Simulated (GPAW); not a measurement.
# Optical spectrum of AgBr, level by level

Settings are changed, step by step, from a base run on AgBr. The cell comes from an older database entry, whose edges can differ from later determinations, mostly by under a per cent.

Main program and level: GPAW 26.7.0; DFT, PBE, plane-wave PAW (GPAW data sets), scalar-relativistic, RPA, optical limit.

The database entry behind the starting cell differs from later determinations by our own check (about 0.6 % short of the room-temperature cell), so it need not match the best structure at ambient conditions.

## 1. The starting structure

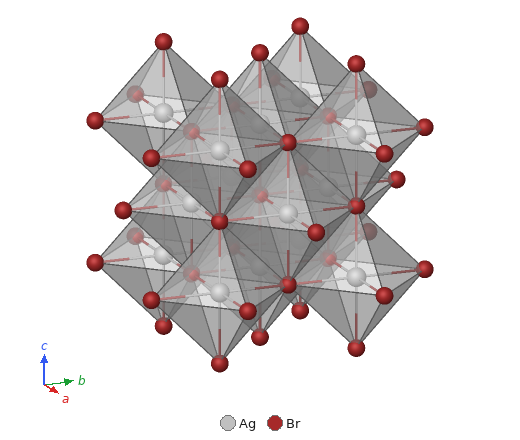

Start, viewed slightly off an axis; silver light grey, bromine red. This picture shows the conventional cell, with its axes. Some periodic images of atoms are drawn too.

As a file:

```cif
data_structure
_symmetry_space_group_name_H-M 'P 1'
_symmetry_Int_Tables_number 1
_cell_length_a 4.0590
_cell_length_b 4.0590
_cell_length_c 4.0590
_cell_angle_alpha 60.000
_cell_angle_beta 60.000
_cell_angle_gamma 60.000
_cell_volume 47.29
loop_
_atom_site_label
_atom_site_type_symbol
_atom_site_fract_x
_atom_site_fract_y
_atom_site_fract_z
_atom_site_occupancy
Ag1 Ag 0.00000 0.00000 0.00000 1
Br2 Br 0.50000 0.50000 0.50000 1
```

## 2. Bands for the response

The response needs many more empty bands than the density does.

This step: DFT, PBE, plane-wave PAW (GPAW data sets), scalar-relativistic, bands at fixed density (GPAW 26.7.0).

Contents of nscf.py:

```python
from ase.dft.bandgap import bandgap
from gpaw import GPAW, FermiDirac

calc = GPAW('gs.gpw').fixed_density(kpts={'size': (10, 10, 10), 'gamma': True}, nbands=32, convergence={'bands': 26},
                                    occupations=FermiDirac(0.001), txt='nscf.txt')
print('gap (eV)', bandgap(calc, output=None)[0])
print('direct gap (eV)', bandgap(calc, direct=True, output=None)[0])
calc.write('full.gpw', mode='all')
```

The run is started by

```bash
OMP_NUM_THREADS=1 python nscf.py
```

Numbers of over 12 decimals in the logs are rounded to 6 here.

The log of the run:

```text
Diagonalizing LCAO Hamiltonian
Converting LCAO to pw mode
convergence criteria:
- Maximum integral of absolute [eigenst]ate change: 4e-08 eV^2 / valence electron
maximum number of iterations: 150

SCF iterations
|iter     |      energy | eigst |  dens |
|iter:   1||             | +2.56 |       |
|iter:   2||             | +0.66 |       |
|iter:   3||             | -1.49 |       |
|iter:   4||             | -3.12 |       |
|iter:   5||             | -4.86 |       |
|iter:   6||             | -6.13 |       |
|iter:   7||             | -7.40c|       |
SCF steps: 7
  __  _  _
 | _ |_)|_||  |
 |__||  | ||/\| - 26.7.0

Versions:
  Python: 3.12.14
  ASE:    3.29.0
  Numpy:  2.5.5
  Scipy:  1.18.1
  Libxc:  7.0.0

Input parameters:
  mode=PW(ecut=450.000000),
  convergence={'bands': 26},
  gpts=array([20, 20, 20]),
  kpts=MonkhorstPack(size=(10, 10, 10), gamma=True),
  maxiter=150,
  nbands=32,
  occupations=Occupations(name='fermi-dirac', width=0.001, fixmagmom=False),
  parallel={},
  xc=XC(name='PBE')

--- standard output ---
gap (eV) 0.654655
direct gap (eV) 2.614624
```

The job ended after 14 s (1 thread of Arm Neoverse V2, shared host; peak memory 0.17 GiB).

Numbers from this step:

* gap on the k-mesh: 0.6547 eV
* direct gap on the mesh: 2.615 eV

## 3. Dielectric function, RPA

Local fields let the induced charge screen the field inside the cell, which as a rule lowers ε, most along directions where the density is uneven.

This step: DFT, PBE, plane-wave PAW (GPAW data sets), scalar-relativistic, RPA, optical limit (GPAW 26.7.0).

Contents of df.py:

```python
from gpaw.response.df import DielectricFunction

df = DielectricFunction('full.gpw', frequencies={'type': 'nonlinear', 'domega0': 0.03, 'omega2': 8},
                        ecut=50,
                        eta=0.2,
                        nbands=26,
                        txt='df.txt')
for direction in ['x']:
    df.get_dielectric_function(xc='RPA', direction=direction, filename=f'df_{direction}.csv')
```

The run is started by

```bash
OMP_NUM_THREADS=1 python df.py
```

The log of the run:

```text
Using integrator: PointIntegrator
NonLinearFrequencyDescriptor(from 0.000 to 80.325 eV, 520 points)
Nonperiodic BCs:  [False False False]
Using integrator: PointIntegrator
NonLinearFrequencyDescriptor(from 0.000 to 80.325 eV, 520 points)
Nonperiodic BCs:  [False False False]

Calculating chi0 body with:
    Ground state adapter containing:
    Number of spins: 1
    Number of kpoints: 1000
    Number of irreducible kpoints: 47
    Number of completely occupied states: 12
    Number of partially occupied states: 12

    Linear response parametrization:
    q_c: [0.0, 0.0, 0.0]
[...]
Calculating chi0 optical extensions with:
    Ground state adapter containing:
    Number of spins: 1
    Number of kpoints: 1000
    Number of irreducible kpoints: 47
    Number of completely occupied states: 12
    Number of partially occupied states: 12

    Linear response parametrization:
    Number of frequency points: 520
    Planewave cutoff: 50.0
    Number of bands: 26
    Number of planewaves: 27
    Broadening (eta): 0.2
Integrating chi0 head and wings.

Symmetries of q_c:
    Direct symmetries (Uq -> q): 48
    Indirect symmetries (TUq -> q): 0
In total 48 allowed symmetries.

47 groups of equivalent kpoints. 95.3% reduction.

Integral kind: spectral function wings
```

It took 4.4 s on 1 thread; peak memory 0.24 GiB.

This step gave:

- electronic dielectric constant ε∞, mean over x, y and z (by symmetry where fewer were run): 5.707
- main peak of Im epsilon, first axis: 4.408 eV

Values under the direct gap are tails of Lorentzian lines. Table of Im ε, E ∥ x by photon energy; read off at these points:

```
photon energy (eV)  Im ε, E ∥ x
               0.0            0
               1.0       0.0884
               2.0        0.305
               3.0         2.33
               4.0         7.36
               4.4         9.61
               5.0         6.74
               6.0         3.92
               7.0         3.04
               7.8         3.90
               8.0         3.75
               9.0         2.79
              10.0         2.76
              11.0         2.21
              12.0         1.94
              13.0         1.33
              14.0        0.932
              15.0        0.877
              16.0        0.819
              17.0        0.660
              18.0        0.728
              19.0        0.680
```

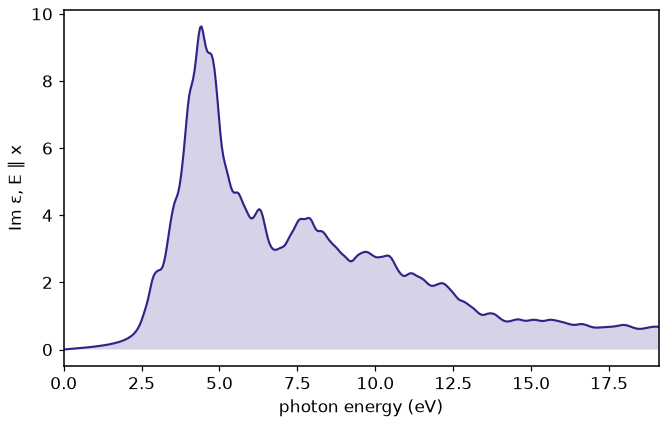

Im ε, E ∥ x against photon energy.

The Im ε, E ∥ x has its highest peak at 4.42 eV. 

## 4. Local-field cutoff, 20 eV

Local fields come from the short-wavelength part of the response; the cutoff sets how many plane waves describe it.

df.py: that of step 3 with these lines changed.

```diff
@@ -3,3 +3,3 @@
 df = DielectricFunction('full.gpw', frequencies={'type': 'nonlinear', 'domega0': 0.03, 'omega2': 8},
-                        ecut=50,
+                        ecut=20,
                         eta=0.2,
```

The run is started by

```bash
OMP_NUM_THREADS=1 python df.py
```

The log of the run:

```text
Using integrator: PointIntegrator
NonLinearFrequencyDescriptor(from 0.000 to 80.325 eV, 520 points)
Nonperiodic BCs:  [False False False]
Using integrator: PointIntegrator
NonLinearFrequencyDescriptor(from 0.000 to 80.325 eV, 520 points)
Nonperiodic BCs:  [False False False]

Calculating chi0 body with:
    Ground state adapter containing:
    Number of spins: 1
    Number of kpoints: 1000
    Number of irreducible kpoints: 47
    Number of completely occupied states: 12
    Number of partially occupied states: 12

    Linear response parametrization:
    q_c: [0.0, 0.0, 0.0]
[...]
Calculating chi0 optical extensions with:
    Ground state adapter containing:
    Number of spins: 1
    Number of kpoints: 1000
    Number of irreducible kpoints: 47
    Number of completely occupied states: 12
    Number of partially occupied states: 12

    Linear response parametrization:
    Number of frequency points: 520
    Planewave cutoff: 20.0
    Number of bands: 26
    Number of planewaves: 15
    Broadening (eta): 0.2
Integrating chi0 head and wings.

Symmetries of q_c:
    Direct symmetries (Uq -> q): 48
    Indirect symmetries (TUq -> q): 0
In total 48 allowed symmetries.

47 groups of equivalent kpoints. 95.3% reduction.

Integral kind: spectral function wings
```

Wall time 4.2 s (1 thread); peak memory 0.22 GiB.

Read-outs, printed or worked out from the files:

```
main peak of Im epsilon, first axis : 4.407 eV
```

The local-field cutoff is low, so local fields may not be converged.

The runs together. The Im ε by photon energy; read off at these points:

```
photon energy (eV)  base run  local-field cutoff, 20 eV
               0.0         0                          0
               1.0    0.0884                     0.0885
               2.0     0.305                      0.305
               3.0      2.33                       2.35
               4.0      7.36                       7.32
               4.4      9.61                       9.54
               5.0      6.74                       6.68
               6.0      3.92                       3.92
               7.0      3.04                       3.06
               7.8      3.90                       3.93
               8.0      3.75                       3.78
               9.0      2.79                       2.80
              10.0      2.76                       2.76
              11.0      2.21                       2.22
              12.0      1.94                       1.95
              13.0      1.33                       1.34
              14.0     0.932                      0.942
              15.0     0.877                      0.891
              16.0     0.819                      0.829
              17.0     0.660                      0.669
              18.0     0.728                      0.744
              19.0     0.680                      0.693
```

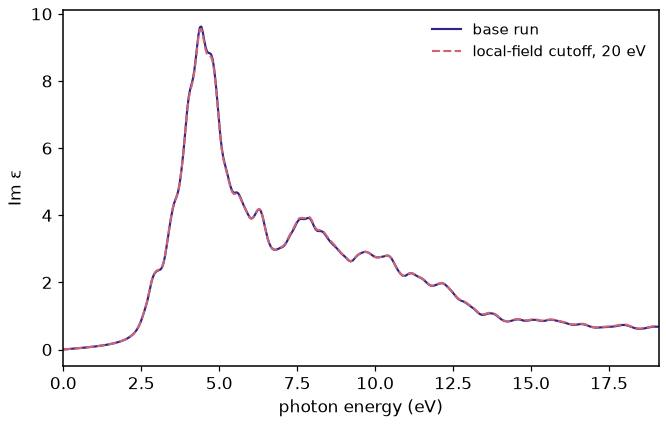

Im ε, plotted against photon energy.

ε∞ stays at 5.71 and the main peak stays at 4.41 eV, at about the same cost with the bands' step included (this step alone took 4.2 s, against 4.4 s).

## 5. Bootstrap kernel with scissors of 2 eV

The bootstrap kernel takes its long-range strength from the dielectric function itself, with no typed parameter.

This step: DFT, PBE, plane-wave PAW (GPAW data sets), scalar-relativistic, linear-response TDDFT with the bootstrap kernel, optical limit (GPAW 26.7.0).

Contents of df.py:

```python
from gpaw.response.df import DielectricFunction

df = DielectricFunction('full.gpw', frequencies={'type': 'nonlinear', 'domega0': 0.03, 'omega2': 8},
                        ecut=50,
                        eta=0.2,
                        nbands=26,
                        eshift=2,
                        txt='df.txt')
for direction in ['x']:
    df.get_dielectric_function(xc='Bootstrap', direction=direction, filename=f'df_{direction}.csv')
```

The run is started by

```bash
OMP_NUM_THREADS=1 python df.py
```

The log of the run:

```text
Using integrator: PointIntegrator
NonLinearFrequencyDescriptor(from 0.000 to 80.325 eV, 520 points)
Nonperiodic BCs:  [False False False]
Using integrator: PointIntegrator
NonLinearFrequencyDescriptor(from 0.000 to 80.325 eV, 520 points)
Nonperiodic BCs:  [False False False]

Calculating chi0 body with:
    Ground state adapter containing:
    Number of spins: 1
    Number of kpoints: 1000
    Number of irreducible kpoints: 47
    Number of completely occupied states: 12
    Number of partially occupied states: 12

    Linear response parametrization:
    q_c: [0.0, 0.0, 0.0]
[...]
Calculating chi0 optical extensions with:
    Ground state adapter containing:
    Number of spins: 1
    Number of kpoints: 1000
    Number of irreducible kpoints: 47
    Number of completely occupied states: 12
    Number of partially occupied states: 12

    Linear response parametrization:
    Number of frequency points: 520
    Planewave cutoff: 50.0
    Number of bands: 26
    Number of planewaves: 27
    Broadening (eta): 0.2
Integrating chi0 head and wings.

Symmetries of q_c:
    Direct symmetries (Uq -> q): 48
    Indirect symmetries (TUq -> q): 0
In total 48 allowed symmetries.

47 groups of equivalent kpoints. 95.3% reduction.

Integral kind: spectral function wings
```

The job ended after 4.3 s (1 thread; peak memory 0.24 GiB).

This step gave:

* electronic dielectric constant ε∞, mean over x, y and z (by symmetry where fewer were run): 5.242
* main peak of Im epsilon, first axis: 5.960 eV

The Im ε has structure finer than the step of the table below, so its rows give means over 2 eV, whole bins alone (the curve runs from 0 to 19.1 eV). Peaks (eV: height): base run 4.4: 9.62; bootstrap kernel with scissors of 2 eV 6.0: 13.3.

The runs together. Im ε against photon energy; means over each step:

```
photon energy (eV)  base run  bootstrap kernel with scissors of 2 eV
                 2     0.630                                   0.103
                 4      6.35                                    1.38
                 6      4.19                                    9.40
                 8      3.45                                    3.85
                10      2.68                                    3.30
                12      1.89                                    2.45
                14     0.982                                    1.66
                16     0.803                                   0.888
                18     0.670                                   0.752
```

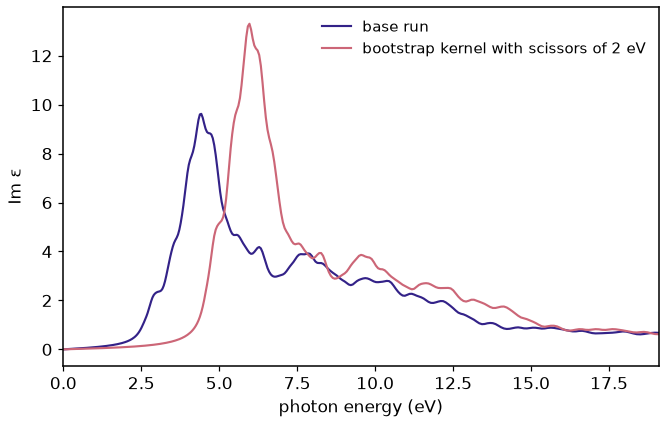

Im ε against photon energy.

ε∞ goes from 5.71 to 5.24 and the main peak goes from 4.41 to 5.96 eV, at about the same cost with the bands' step included (this step alone took 4.3 s, against 4.4 s). Kernel and scissors change together here, so their effects are mixed.

## 6. ALDA kernel

The adiabatic LDA kernel adds short-range exchange and correlation to the response; in crystals it binds no excitons.

This step: DFT, PBE, plane-wave PAW (GPAW data sets), scalar-relativistic, linear-response TDDFT with the ALDA kernel, optical limit (GPAW 26.7.0).

Contents of df.py:

```python
from gpaw.response.df import DielectricFunction

df = DielectricFunction('full.gpw', frequencies={'type': 'nonlinear', 'domega0': 0.03, 'omega2': 8},
                        ecut=50,
                        eta=0.2,
                        nbands=26,
                        txt='df.txt')
for direction in ['x']:
    df.get_dielectric_function(xc='ALDA', direction=direction, filename=f'df_{direction}.csv')
```

The run is started by

```bash
OMP_NUM_THREADS=1 python df.py
```

The log of the run:

```text
Using integrator: PointIntegrator
NonLinearFrequencyDescriptor(from 0.000 to 80.325 eV, 520 points)
Nonperiodic BCs:  [False False False]
Using integrator: PointIntegrator
NonLinearFrequencyDescriptor(from 0.000 to 80.325 eV, 520 points)
Nonperiodic BCs:  [False False False]

Calculating chi0 body with:
    Ground state adapter containing:
    Number of spins: 1
    Number of kpoints: 1000
    Number of irreducible kpoints: 47
    Number of completely occupied states: 12
    Number of partially occupied states: 12

    Linear response parametrization:
    q_c: [0.0, 0.0, 0.0]
[...]
Calculating chi0 optical extensions with:
    Ground state adapter containing:
    Number of spins: 1
    Number of kpoints: 1000
    Number of irreducible kpoints: 47
    Number of completely occupied states: 12
    Number of partially occupied states: 12

    Linear response parametrization:
    Number of frequency points: 520
    Planewave cutoff: 50.0
    Number of bands: 26
    Number of planewaves: 27
    Broadening (eta): 0.2
Integrating chi0 head and wings.

Symmetries of q_c:
    Direct symmetries (Uq -> q): 48
    Indirect symmetries (TUq -> q): 0
In total 48 allowed symmetries.

47 groups of equivalent kpoints. 95.3% reduction.

Integral kind: spectral function wings
```

It took 5.5 s on 1 thread; peak memory 0.51 GiB.

Numbers from this step:

```
electronic dielectric constant ε∞, mean over x, y and z (by symmetry where fewer were run) : 5.816
main peak of Im epsilon, first axis                                                        : 4.406 eV
```

The Im ε has structure finer than the step of the table below, so its rows give means over 2 eV, whole bins alone (the curve runs from 0 to 19.1 eV). Peaks (eV: height): base run 4.4: 9.62; ALDA kernel 4.4: 9.73.

The runs together. The Im ε by photon energy; means over each step:

```
photon energy (eV)  base run  ALDA kernel
                 2     0.630        0.643
                 4      6.35         6.44
                 6      4.19         4.27
                 8      3.45         3.61
                10      2.68         2.93
                12      1.89         1.91
                14     0.982        0.989
                16     0.803        0.834
                18     0.670        0.724
```

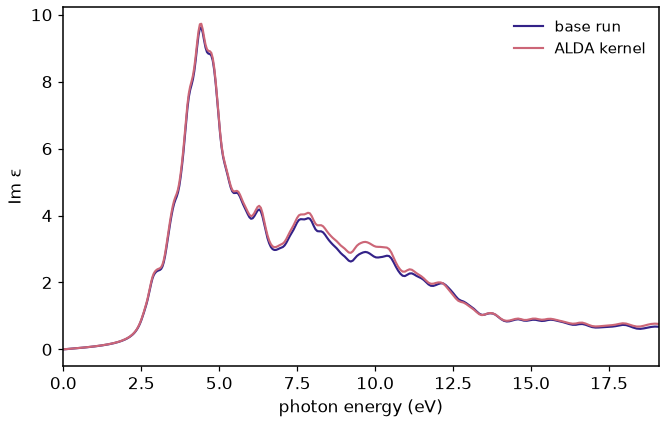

Im ε, plotted against photon energy.

ε∞ goes from 5.71 to 5.82 and the main peak stays at 4.41 eV, at about the same cost with the bands' step included (this step alone took 5.5 s, against 4.4 s).

## 7. Fewer bands

Transitions reach only as high as the empty bands summed, and the bands left out also lower the static response.

This step: DFT, PBE, plane-wave PAW (GPAW data sets), scalar-relativistic, RPA, optical limit (GPAW 26.7.0).

Contents of df.py:

```python
from gpaw.response.df import DielectricFunction

df = DielectricFunction('full.gpw', frequencies={'type': 'nonlinear', 'domega0': 0.03, 'omega2': 8},
                        ecut=50,
                        eta=0.2,
                        nbands=16,
                        txt='df.txt')
for direction in ['x']:
    df.get_dielectric_function(xc='RPA', direction=direction, filename=f'df_{direction}.csv')
```

The run is started by

```bash
OMP_NUM_THREADS=1 python df.py
```

The log of the run:

```text
Using integrator: PointIntegrator
NonLinearFrequencyDescriptor(from 0.000 to 64.819 eV, 497 points)
Nonperiodic BCs:  [False False False]
Using integrator: PointIntegrator
NonLinearFrequencyDescriptor(from 0.000 to 64.819 eV, 497 points)
Nonperiodic BCs:  [False False False]

Calculating chi0 body with:
    Ground state adapter containing:
    Number of spins: 1
    Number of kpoints: 1000
    Number of irreducible kpoints: 47
    Number of completely occupied states: 12
    Number of partially occupied states: 12

    Linear response parametrization:
    q_c: [0.0, 0.0, 0.0]
[...]
Calculating chi0 optical extensions with:
    Ground state adapter containing:
    Number of spins: 1
    Number of kpoints: 1000
    Number of irreducible kpoints: 47
    Number of completely occupied states: 12
    Number of partially occupied states: 12

    Linear response parametrization:
    Number of frequency points: 497
    Planewave cutoff: 50.0
    Number of bands: 16
    Number of planewaves: 27
    Broadening (eta): 0.2
Integrating chi0 head and wings.

Symmetries of q_c:
    Direct symmetries (Uq -> q): 48
    Indirect symmetries (TUq -> q): 0
In total 48 allowed symmetries.

47 groups of equivalent kpoints. 95.3% reduction.

Integral kind: spectral function wings
```

The job ended after 3.2 s (1 thread; peak memory 0.23 GiB).

This step gave:

```
electronic dielectric constant ε∞, mean over x, y and z (by symmetry where fewer were run) : 5.468
main peak of Im epsilon, first axis                                                        : 4.409 eV
```

The runs together. Table of Im ε by photon energy; read off at these points:

```
photon energy (eV)  base run  fewer bands
               0.0         0            0
               1.0    0.0884       0.0876
               2.0     0.305        0.302
               3.0      2.33         2.31
               4.0      7.36         7.27
               4.4      9.61         9.47
               5.0      6.74         6.68
               6.0      3.92         3.90
               7.0      3.04            -
               7.8      3.90            -
               8.0      3.75            -
               9.0      2.79            -
              10.0      2.76            -
              11.0      2.21            -
              12.0      1.94            -
              13.0      1.33            -
              14.0     0.932            -
              15.0     0.877            -
              16.0     0.819            -
              17.0     0.660            -
              18.0     0.728            -
              19.0     0.680            -
```

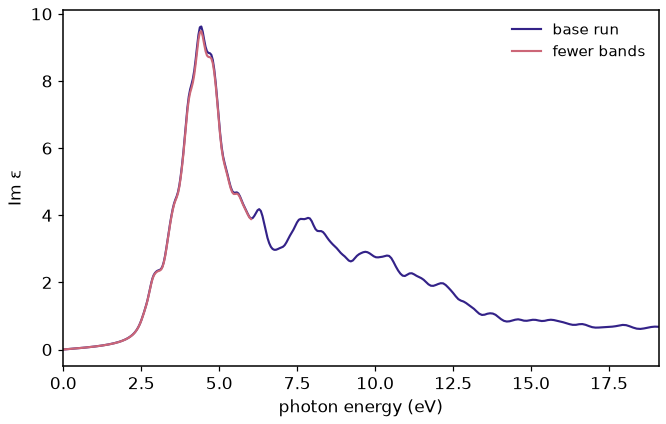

Im ε, plotted against photon energy.

ε∞ goes from 5.71 to 5.47 and the main peak stays at 4.41 eV, at about the same cost with the bands' step included (this step alone took 3.2 s, against 4.4 s).

(Continued in part 2 of 2.)

[Machine, clock and banner lines and Python warnings are left out of the logs.]

[Logs are printed without paths, hosts, clocks, repeated set-up lines and the standing remarks that a program may print on its own settings, such as how far it seeks lower states.]

[Hosts, paths, dates, database ids (printed as entryN), source tags and the programs' standing remarks are cut or masked in the printed files.]
